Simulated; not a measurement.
# Cd3BiAs3: from a guess to a relaxed structure, part 2 of 2

Aim: relax a trial structure of Cd3BiAs3 and see where it ends.

DFT PBE, scalar-relativistic, plane waves, PAW. The steps go on from the part before.

## 3. Full relaxation

Contents of input.yaml:

```yaml
crystal:
  lattice:
    - [5.73115445, 0.0, 0.0]
    - [0.0, 5.73115445, 0.0]
    - [0.0, 0.0, 5.73115445]
  atoms:
    - { symbol: Cd, position: [0.0, 0.5, 0.5] }
    - { symbol: Cd, position: [0.5, 0.0, 0.5] }
    - { symbol: Cd, position: [0.5, 0.5, 0.0] }
    - { symbol: Bi, position: [0.5, 0.5, 0.5] }
    - { symbol: As, position: [0.0, 0.0, 0.5] }
    - { symbol: As, position: [0.5, 0.0, 0.0] }
    - { symbol: As, position: [0.0, 0.5, 0.0] }
basis:
  ecutwfc: 420
kpoints:
  mp_grid: { grid: [8, 8, 8] }
hamiltonian:
  xc: pbe
scf:
  occupations: { method: gaussian, width: 0.1 }
output:
  forces: true
  stress: true
  eigenvalues: true
  write_density: true
  write_potential: true
  elf: true
  volumetric_format: npy
relax:
  adjacent_minimum: "off"
  f_tol: 0.01
  max_steps: 80
  cell: { stress_tol: 0.05 }
```

The run is started by

```
> dft run input.yaml --threads 1 --pin off --max-ram 2048MiB --backend cpu --events-out ev --progress --plain --runs-dir out
```

The log of the run:

```text
Warning: RAYON_NUM_THREADS=1 ignored (pool sized by the plan → 1); use --threads N
Engine: dft, aarch64-unknown-linux-gnu
Pseudopotentials: kind: paw
Pseudopotential: Cd, paw, valence charge 20, recommended cutoff 420 eV (normal), Cd.paw
Pseudopotential: Bi, paw, valence charge 15, recommended cutoff 420 eV (normal), Bi.paw
Pseudopotential: As, paw, valence charge 15, recommended cutoff 420 eV (normal), As.paw
Functional definition: PBE
  parameter kappa = 0.804
  parameter beta = 0.06672455060314922
  exchange = pbe_x(kappa = kappa, mu = beta*pi^2/3)
  correlation = pbe_c(beta = beta)
Crystal: 7 atoms, lattice volume = 188.246 Å³
Basis set: ecut = 420 eV, 3743 PW (Γ), exchange–correlation on 80×80×80 points (8 copies of the dense FFT grid, shifted against one another)
Bands: 72, of which v1, the nominal top of the filled ones, is band 60 counted from 1 (59 counted from 0)
Symmetry: 48 space group operations
Space group: Pm-3m (ITA 221), of the structure as read, at distance tolerance 5.7e-5 Å
k-points: 35 of 512
Non-local potential: Cd, projectors of the file, l = 0: 3, l = 1: 2, l = 2: 2, l = 3: 1
Non-local potential: Bi, projectors of the file, l = 0: 2, l = 1: 2, l = 2: 2, l = 3: 2
Non-local potential: As, projectors of the file, l = 0: 2, l = 1: 2, l = 2: 3, l = 3: 1
PAW form: soft (Blöchl's): semilocal exchange-correlation on the pseudo side does not see the compensation charge
PAW one-centre angular grid: Cd, 590 points (default); XC on 64 Gauss nodes
PAW one-centre angular grid: Bi, 590 points (default); XC on 64 Gauss nodes
PAW one-centre angular grid: As, 590 points (default); XC on 64 Gauss nodes
Initial density: superposition of atomic densities (neutral atoms: chi_scale 0, normalization atom), corrected by the library's trained network
Initial wavefunctions: pseudopotential atomic-orbital guess
Functional: x = pbe(κ = 0.804, μ = 0.2195149727645171), c = pbe(β = 0.06672455060314922)
SCF iter   1: F=—  HF=-51724.843330 eV  |F-HF|=—  |Δ(HF+E_count)|=         —  Δρ=1.45e-3  dr2=1.02e-2  ethr=1.77e-3  ⟨swp⟩=5.9  Hψ=8735  notcnv=0  defer=49
preconditioner: auto → LDOS  [metal: Δε(μ)=0.005 eV  Ē_g=10.674 eV  σ=0.100 eV  W_gap=0.03  n_scr=56 (ndim 8)  ℏωp=20.3 eV  f_vac=0.054  D(μ)=5.37/eV (n_scr^D=32)  β→1.0]
SCF iter   2: F=—  HF=-51724.845182 eV  |F-HF|=—  |Δ(HF+E_count)|=   1.85e-3  Δρ=5.55e-4  dr2=6.17e-4  ethr=8.48e-6  ⟨swp⟩=2.0  Hψ=3812  notcnv=0  defer=58
SCF iter   3: F=—  HF=-51724.845223 eV  |F-HF|=—  |Δ(HF+E_count)|=   4.13e-5  Δρ=4.66e-4  dr2=2.66e-4  ethr=5.14e-7  ⟨swp⟩=2.0  Hψ=4428  notcnv=0  defer=58
SCF iter   4: F=—  HF=-51724.845131 eV  |F-HF|=—  |Δ(HF+E_count)|=   9.17e-5  Δρ=5.97e-5  dr2=4.99e-6  ethr=2.22e-7  ⟨swp⟩=2.0  Hψ=4269  notcnv=0  defer=58
SCF iter   5: F=—  HF=-51724.845167 eV  |F-HF|=—  |Δ(HF+E_count)|=   3.57e-5  Δρ=1.14e-5  dr2=1.65e-7  ethr=4.16e-9  ⟨swp⟩=2.0  Hψ=4353  notcnv=0  defer=58
SCF iter   6: F=-51724.845167 eV  HF=-51724.845167 eV  |F-HF|=1.72e-8  |Δ(HF+E_count)|=   2.04e-7  Δρ=2.83e-6  dr2=2.17e-8  ethr=8.33e-11  ⟨swp⟩=14.4  Hψ=18610  notcnv=0
SCF 1 converged in 6 iterations: F = -51724.845167 eV  dr2 = 2.17e-8
relax step   1: F+E_penalty+E_count = -51724.84516723 eV  Δ(F+E_penalty+E_count) = +0.000e0 eV  max|allowed force component| = 9.556e-29 eV/Å  Δτ_max = 0.0000 Å  P = +0.729 GPa  Ω = 188.246 Å³  (6 SCF iters, dr2 threshold 1.00e-7 eV, accepted)
Crystal: 7 atoms, lattice volume = 192.552 Å³
Basis set: ecut = 420 eV, 3791 PW (Γ), exchange–correlation on 80×80×80 points (8 copies of the dense FFT grid, shifted against one another)
Initial density: handed on by an earlier stage of this run
Initial wavefunctions: those handed on with the density
iter 1 solved again at ethr=5.03e-7 eV; its pass at ethr=3.10e-3 eV (dr2=6.03e-4 eV) is discarded
SCF iter   1: F=—  HF=-51724.849128 eV  |F-HF|=—  |Δ(HF+E_count)|=         —  Δρ=5.20e-4  dr2=6.19e-4  ethr=5.03e-7  ⟨swp⟩=2.9  Hψ=12902  notcnv=0
preconditioner: auto → LDOS  [metal: Δε(μ)=0.023 eV  Ē_g=10.569 eV  σ=0.100 eV  W_gap=0.13  n_scr=56 (ndim 8)  ℏωp=20.0 eV  f_vac=0.058  D(μ)=5.58/eV (n_scr^D=32)  β→1.0]
SCF iter   2: F=—  HF=-51724.849051 eV  |F-HF|=—  |Δ(HF+E_count)|=   7.62e-5  Δρ=3.34e-4  dr2=1.39e-4  ethr=5.03e-7  ⟨swp⟩=2.0  Hψ=4514  notcnv=0
SCF iter   3: F=—  HF=-51724.849019 eV  |F-HF|=—  |Δ(HF+E_count)|=   3.21e-5  Δρ=1.29e-4  dr2=2.30e-5  ethr=1.16e-7  ⟨swp⟩=2.0  Hψ=4601  notcnv=0
SCF iter   4: F=—  HF=-51724.849013 eV  |F-HF|=—  |Δ(HF+E_count)|=   6.28e-6  Δρ=3.09e-5  dr2=1.57e-6  ethr=1.91e-8  ⟨swp⟩=2.7  Hψ=4522  notcnv=0
SCF iter   5: F=-51724.849013 eV  HF=-51724.849013 eV  |F-HF|=6.78e-8  |Δ(HF+E_count)|=   2.75e-7  Δρ=5.59e-6  dr2=7.75e-8  ethr=5.83e-10  ⟨swp⟩=11.2  Hψ=18504  notcnv=0
SCF 2 converged in 5 iterations: F = -51724.849013 eV  dr2 = 7.75e-8
relax step   2: F+E_penalty+E_count = -51724.84901271 eV  Δ(F+E_penalty+E_count) = -3.845e-3 eV  max|allowed force component| = 3.689e-29 eV/Å  Δτ_max = 0.0000 Å  P = -0.345 GPa  Ω = 192.552 Å³  energy of the carried Pulay correction = -9.845e-4 eV  (5 SCF iters, dr2 threshold 7.00e-7 eV, accepted)
Crystal: 7 atoms, lattice volume = 191.146 Å³
iter 1 solved again at ethr=1.76e-7 eV; its pass at ethr=3.10e-3 eV (dr2=2.12e-4 eV) is discarded
SCF iter   1: F=—  HF=-51724.850916 eV  |F-HF|=—  |Δ(HF+E_count)|=         —  Δρ=1.61e-4  dr2=5.95e-5  ethr=1.76e-7  ⟨swp⟩=3.0  Hψ=11044  notcnv=0
preconditioner: auto → LDOS  [metal: Δε(μ)=0.026 eV  Ē_g=10.597 eV  σ=0.100 eV  W_gap=0.14  n_scr=56 (ndim 8)  ℏωp=20.1 eV  f_vac=0.058  D(μ)=5.51/eV (n_scr^D=32)  β→1.0]
SCF iter   2: F=—  HF=-51724.850907 eV  |F-HF|=—  |Δ(HF+E_count)|=   9.13e-6  Δρ=1.00e-4  dr2=1.25e-5  ethr=4.96e-8  ⟨swp⟩=2.0  Hψ=4508  notcnv=0
SCF iter   3: F=—  HF=-51724.850904 eV  |F-HF|=—  |Δ(HF+E_count)|=   2.75e-6  Δρ=4.03e-5  dr2=2.20e-6  ethr=1.05e-8  ⟨swp⟩=2.0  Hψ=4601  notcnv=0
SCF iter   4: F=-51724.850904 eV  HF=-51724.850904 eV  |F-HF|=1.08e-7  |Δ(HF+E_count)|=   6.25e-7  Δρ=9.94e-6  dr2=1.54e-7  ethr=2.49e-10  ⟨swp⟩=8.1  Hψ=18816  notcnv=0
SCF 3 converged in 4 iterations: F = -51724.850904 eV  dr2 = 1.54e-7
relax step   3: F+E_penalty+E_count = -51724.85090370 eV  Δ(F+E_penalty+E_count) = -1.891e-3 eV  max|allowed force component| = 5.543e-29 eV/Å  Δτ_max = 0.0000 Å  P = -0.011 GPa  Ω = 191.146 Å³  energy of the carried Pulay correction = -6.655e-4 eV  (4 SCF iters, dr2 threshold 2.98e-7 eV, accepted)
Initial wavefunctions: pseudopotential atomic-orbital guess (no wavefunctions were taken with the density)
iter 1 solved again at ethr=1.08e-7 eV; its pass at ethr=3.10e-3 eV (dr2=1.30e-4 eV) is discarded
SCF iter   1: F=—  HF=-51724.851494 eV  |F-HF|=—  |Δ(HF+E_count)|=         —  Δρ=4.76e-5  dr2=6.16e-7  ethr=1.08e-7  ⟨swp⟩=3.8  Hψ=15493  notcnv=0
preconditioner: auto → LDOS  [metal: Δε(μ)=0.026 eV  Ē_g=10.599 eV  σ=0.100 eV  W_gap=0.14  n_scr=56 (ndim 8)  ℏωp=20.1 eV  f_vac=0.058  D(μ)=5.51/eV (n_scr^D=32)  β→1.0]
SCF iter   2: F=—  HF=-51724.851567 eV  |F-HF|=—  |Δ(HF+E_count)|=   7.32e-5  Δρ=2.18e-5  dr2=5.51e-7  ethr=5.14e-10  ⟨swp⟩=2.0  Hψ=4623  notcnv=0
SCF iter   3: F=—  HF=-51724.851567 eV  |F-HF|=—  |Δ(HF+E_count)|=   4.79e-7  Δρ=4.13e-6  dr2=1.08e-8  ethr=4.59e-10  ⟨swp⟩=2.0  Hψ=4563  notcnv=0
SCF iter   4: F=—  HF=-51724.851567 eV  |F-HF|=—  |Δ(HF+E_count)|=   2.11e-7  Δρ=5.25e-7  dr2=3.65e-10  ethr=9.04e-12  ⟨swp⟩=2.0  Hψ=4601  notcnv=0
SCF iter   5: F=-51724.851567 eV  HF=-51724.851567 eV  |F-HF|=8.73e-11  |Δ(HF+E_count)|=   1.99e-9  Δρ=1.45e-7  dr2=6.65e-11  ethr=1.00e-12  ⟨swp⟩=8.4  Hψ=13301  notcnv=0
SCF 4 converged in 5 iterations: F = -51724.851567 eV  dr2 = 6.65e-11
relax step   4: F+E_penalty+E_count = -51724.85156695 eV  Δ(F+E_penalty+E_count) = -6.632e-4 eV  max|allowed force component| = 4.470e-29 eV/Å  Δτ_max = 0.0000 Å  P = -0.012 GPa  Ω = 191.146 Å³  stress off target by 1.16e-2 GPa  SCF on the basis re-selected at this cell (its energy is not comparable with the rows above)  (5 SCF iters)
basis re-selected at this cell: Δ(F+E_penalty+E_count) = -6.632e-4 eV, ΔP = -0.001 GPa vs the last step (what re-selecting the basis moved, of the pressure what is left beyond the Pulay correction that the steps carried, after the strain that the cell walked since its last selection, with what the two solves' SCF thresholds leave and, on support functions, any second-order correction that the steps lacked; it is no measure of the basis error at this ecutwfc). This SCF's stress stands 1.16e-2 GPa from its target on what of the cell is left free (relax.cell.stress_tol is 5.00e-2 GPa) and its largest allowed force component is 4.47e-29 eV/Å (relax.f_tol is 1.00e-2 eV/Å): within both
SCF converged after 5 iterations
Free energy (F): -51724.851567 eV
Harris-Foulkes:  -51724.851567 eV  (|F-HF|=8.73e-11)
Internal energy: -51724.824011 eV  (E = F + TS)
E sigma→0 (E₀):  -51724.837789 eV
Entropy (-TS):   -0.027556 eV (-3.937 meV/atom)
Fermi energy:    9.156435 eV
--- Per-component energies (eV) ---
  E_band       = -2330.918275
  E_kinetic    = 2118.883285
  E_local      = -18243.169592  (includes V_loc(G=0)·N_el)
  E_nonlocal   = -1356.967520
  E_hartree    = 8696.961252
  E_xc         = -915.315413
  E_vxc        = -1041.754432  (∫ρ·V_xc dr)
  E_paw        = -28413.203911  (= ΣΔE_a)
  E_vpaw       = -1201.831955  (= ΣTr[D̂ρ^β])
  E_aug_tail   = -0.000352  (compensation charges beyond the density's cutoff)
  E_ewald      = -13612.011759
  E_smearing   = -0.027556  (= −TS)
  E_closure    = 0.000000  (closes the sum)
  Σ components = -51724.851567   (vs F -51724.851567, Δ=0.00e0)
--- Forces (eV/Å), atoms counted from 1 ---
  atom   1  Cd    -0.00000000    -0.00000000    -0.00000000
  atom   2  Cd    -0.00000000    -0.00000000     0.00000000
  atom   3  Cd     0.00000000    -0.00000000     0.00000000
  atom   4  Bi    -0.00000000    -0.00000000    -0.00000000
  atom   5  As    -0.00000000     0.00000000     0.00000000
  atom   6  As    -0.00000000     0.00000000    -0.00000000
  atom   7  As     0.00000000    -0.00000000    -0.00000000
  max |Σ_I F_I| component: 6.38e-29 eV/Å
--- Stress (GPa, compression-positive) ---
       -0.011623      -0.000000       0.000000
       -0.000000      -0.011623      -0.000000
        0.000000      -0.000000      -0.011623
  P = ⅓ Tr σ = -0.0116 GPa (-0.116 kbar)
--- Band table (eV; the first three rows and the last of 35) ---
  k-point 0: bands = ["-93.4082", "-93.4081", "-93.4081", "-54.5106", "-54.5106", "-54.5106", "-54.4385", "-54.4385", "-54.4385", "-54.4384", "-54.4384", "-54.4384", "-26.4185", "-26.4180", "-26.4180", "-26.4065", "-26.4065", "-26.4065", "-26.4052", "-26.4052", "-26.4052", "-26.3811", "-26.3811", "-26.3804", "-26.3757", "-26.3757", "-26.3757", "-13.4979", "-13.4979", "-13.4296", "-13.4296", "-13.4296", "-2.8070", "-1.6614", "-1.2760", "-1.2760", "0.5731", "0.5731", "0.5731", "0.6236", "0.6236", "0.7585", "0.7963", "0.7963", "0.7963", "0.8115", "0.8115", "0.8115", "1.5795", "1.5795", "2.0331", "5.3416", "5.3416", "5.3416", "7.5538", "7.5538", "7.5538", "8.2940", "8.2940", "8.4509", "8.4509", "8.4509", "9.9474", "9.9474", "9.9474", "10.0246", "14.1690", "14.2672", "14.2672", "14.2672", "17.7262", "17.7262"]
  k-point 1: bands = ["-93.4082", "-93.4081", "-93.4081", "-54.5106", "-54.5106", "-54.5106", "-54.4385", "-54.4385", "-54.4385", "-54.4384", "-54.4384", "-54.4384", "-26.4185", "-26.4180", "-26.4180", "-26.4065", "-26.4064", "-26.4064", "-26.4053", "-26.4053", "-26.4052", "-26.3811", "-26.3811", "-26.3804", "-26.3757", "-26.3757", "-26.3757", "-13.4979", "-13.4964", "-13.4296", "-13.4295", "-13.4295", "-2.7640", "-1.6394", "-1.2835", "-1.2437", "0.5740", "0.5783", "0.5783", "0.5977", "0.6220", "0.7461", "0.7933", "0.7933", "0.7954", "0.7989", "0.7989", "0.8115", "1.4740", "1.5412", "1.9368", "5.4116", "5.4116", "5.5148", "7.0161", "7.5122", "7.5122", "7.9005", "8.4147", "8.4147", "8.7838", "9.0632", "9.4099", "9.8758", "9.8758", "10.9808", "14.3230", "14.3843", "14.4906", "14.4906", "17.1060", "17.4916"]
  k-point 2: bands = ["-93.4082", "-93.4082", "-93.4081", "-54.5106", "-54.5106", "-54.5106", "-54.4385", "-54.4385", "-54.4385", "-54.4384", "-54.4384", "-54.4384", "-26.4184", "-26.4181", "-26.4180", "-26.4065", "-26.4063", "-26.4063", "-26.4054", "-26.4054", "-26.4052", "-26.3810", "-26.3810", "-26.3805", "-26.3757", "-26.3757", "-26.3757", "-13.4979", "-13.4927", "-13.4296", "-13.4292", "-13.4292", "-2.6499", "-1.5819", "-1.3090", "-1.1597", "0.5308", "0.5762", "0.5943", "0.5943", "0.6140", "0.7119", "0.7596", "0.7596", "0.7918", "0.7918", "0.7931", "0.8115", "1.1533", "1.4502", "1.8259", "5.6081", "5.6081", "5.8671", "6.4606", "7.3333", "7.3333", "7.4419", "8.4078", "8.4078", "8.6994", "9.6854", "9.6854", "9.7947", "10.2899", "12.2181", "14.4904", "14.9467", "15.1046", "15.1046", "15.9429", "16.3597"]
  k-point 34: bands = ["-93.4082", "-93.4082", "-93.4082", "-54.5110", "-54.5105", "-54.5105", "-54.4386", "-54.4386", "-54.4386", "-54.4383", "-54.4383", "-54.4383", "-26.4181", "-26.4181", "-26.4181", "-26.4059", "-26.4059", "-26.4059", "-26.4058", "-26.4058", "-26.4058", "-26.3806", "-26.3806", "-26.3806", "-26.3758", "-26.3755", "-26.3755", "-13.4823", "-13.4823", "-13.4280", "-13.4280", "-13.4280", "-1.7631", "-0.8859", "-0.8859", "-0.8859", "0.3106", "0.3106", "0.3106", "0.4838", "0.4838", "0.4838", "0.5883", "0.5883", "0.5883", "0.6677", "0.7686", "0.7686", "0.7686", "0.8151", "0.8151", "3.8603", "3.8603", "3.8603", "6.9230", "9.9254", "9.9254", "9.9254", "10.0560", "10.0560", "10.6376", "10.6376", "10.6376", "12.5009", "12.5009", "12.5009", "12.7512", "13.9311", "13.9311", "14.0280", "14.0280", "14.0280"]
--- Relaxed structure (3 steps of the walk, 3 accepted, 1 SCFs on fresh bases) ---
  F+E_penalty+E_count = -51724.85156695 eV   max|allowed force component| = 4.470e-29 eV/Å   (the final SCF, on the basis selected at the relaxed cell)
  cell:  # Å, volume = 191.1465 Å³
    - [5.76043700288567, 8.345696425678021e-34, 6.419766481290786e-34]
    - [1.0913603018194335e-33, 5.76043700288567, -2.5679065925163143e-34]
    - [8.9876730738071e-34, -2.5679065925163143e-34, 5.76043700288567]
  atoms:
    - { symbol: Cd, position: [-3.2458054639359624e-46, 0.5, 0.5] }
    - { symbol: Cd, position: [0.5, -1.779072373978668e-46, 0.5] }
    - { symbol: Cd, position: [0.5, 0.5, -1.659252332025235e-46] }
    - { symbol: Bi, position: [0.5, 0.5, 0.5] }
    - { symbol: As, position: [-2.1583537229290113e-45, 9.717370656482196e-47, 0.5] }
    - { symbol: As, position: [0.5, -5.123476128069932e-46, 6.83907034018391e-47] }
    - { symbol: As, position: [-2.2907945598434998e-45, 0.5, 3.78436755301954e-47] }
```

It took 2.2 min on 1 thread of Arm Neoverse V1, shared host; peak memory 0.66 GiB.

Relaxation path:

```csv
step,energy from step 1 (eV/cell),largest force component (eV/Å),pressure (GPa),volume (Å³)
1,0.0000,0.0000,0.73,188.25
2,-0.0038,0.0000,-0.35,192.55
3,-0.0057,0.0000,-0.01,191.15
4,-0.0064,0.0000,-0.01,191.15
```

Step 1 is the start. Step 4 repeats the geometry before it on a plane-wave basis chosen anew for that cell, so its energy need not be comparable with the rows above.

|  | before | after | change |
| --- | --- | --- | --- |
| a (Å) | 5.731 | 5.760 | +0.5 % |
| b (Å) | 5.731 | 5.760 | +0.5 % |
| c (Å) | 5.731 | 5.760 | +0.5 % |
| volume (Å³/atom) | 26.89 | 27.31 | +1.5 % |
| shortest distance (Å) | 2.866 | 2.880 | +0.5 % |
| space group (0.01 Å) | Pm-3m | Pm-3m | same |

The run keeps the 48 symmetry operations of the start, so it could not have lowered the symmetry.

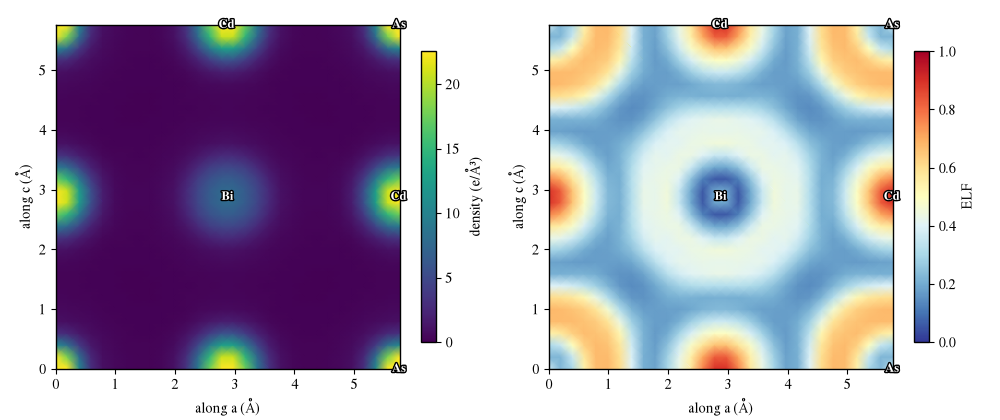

Density (left) and ELF (right) in a lattice plane of the grid's cell (edges 5.76 and 5.76 Å, at 0.500 of the third edge), which holds Cd and Bi and As. Only atoms in the plane are labelled; the density scale stops at 22.53 e/Å³. Both are smooth fields of the valence electrons: close to the nuclei they are not physical.

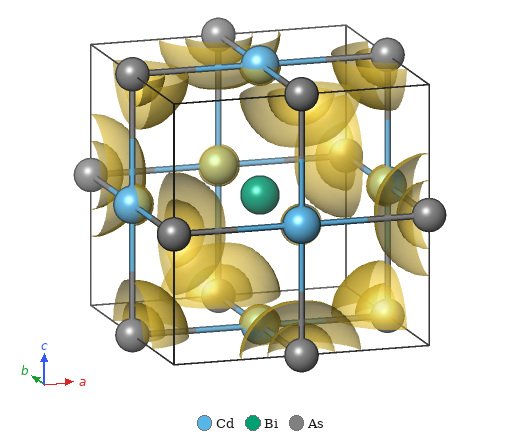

Surface of ELF = 0.62, drawn in one cell.

The highest ELF values outside the cores: 0.68 in the shell around As, 1.0 Å from As.

## 4. Results

The summary covers parts 1 to 2. Changes of volume or cell count from the first structure of part 1.

| quantity | value |
| --- | --- |
| symmetry at the end (tolerance 0.05 Å) | space group Pm-3m (No. 221) |
| conventional cell | a = 5.760 Å, b = 5.760 Å, c = 5.760 Å, α = 90.00°, β = 90.00°, γ = 90.00° |
| volume | 27.31 Å³/atom |
| energy over the elements | +0.50 eV/atom |
| gap on the mesh | none (metal) |

What this shows: The space group Pm-3m (No. 221) is kept, and the volume per atom grows by 1.5 % from the first guess. The formation energy is positive, so the separate elements lie lower. No finished test with a distortion of lower symmetry is shown, so the end may be a saddle point. Spin-orbit coupling is left out for Bi.
